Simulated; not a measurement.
# Which axis? Three views of K₂V₃O₈

K₂V₃O₈ in the tetragonal space group P4bm; a = 8.825 Å and c = 5.316 Å. Cell and atoms were relaxed with PBEsol.

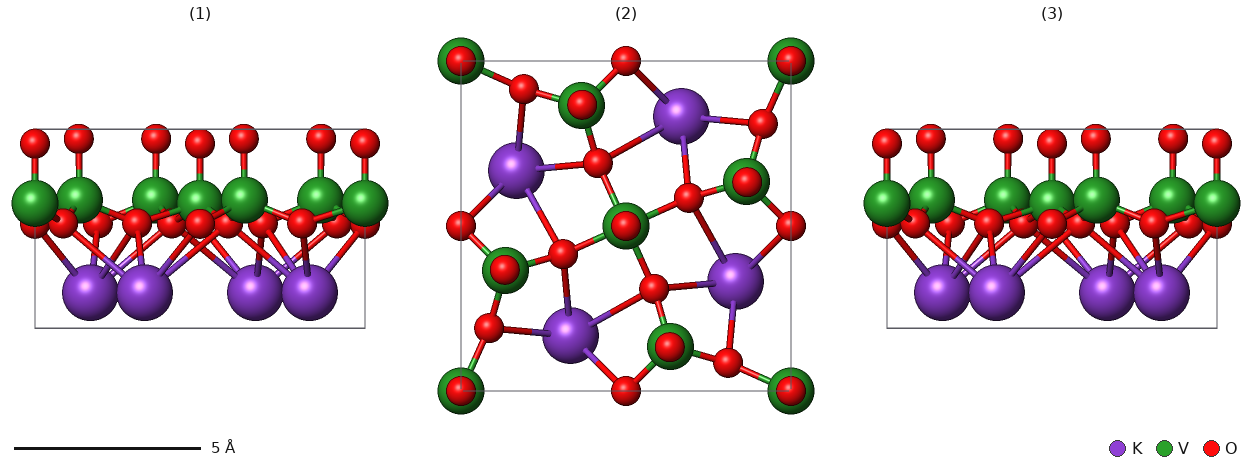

## Exercises

1. Which panel looks down c?

## Answers

1. Panel (2). Down c the outline of a tetragonal cell is a square, 8.82 Å on a side. The other two show rectangles of 8.82 by 5.32 Å.

Atoms that lie behind one another merge in such a view: the 34 balls drawn show at 29 places down a, 29 places down b and 25 places down c.

Cost of the run (cell relaxation, PBEsol, spin-polarised, K2V3O8, 26 atoms, k-mesh 3×3×5, cutoff 420 eV): 9.2 min of wall time on 4 threads of Arm Neoverse N1, shared host.
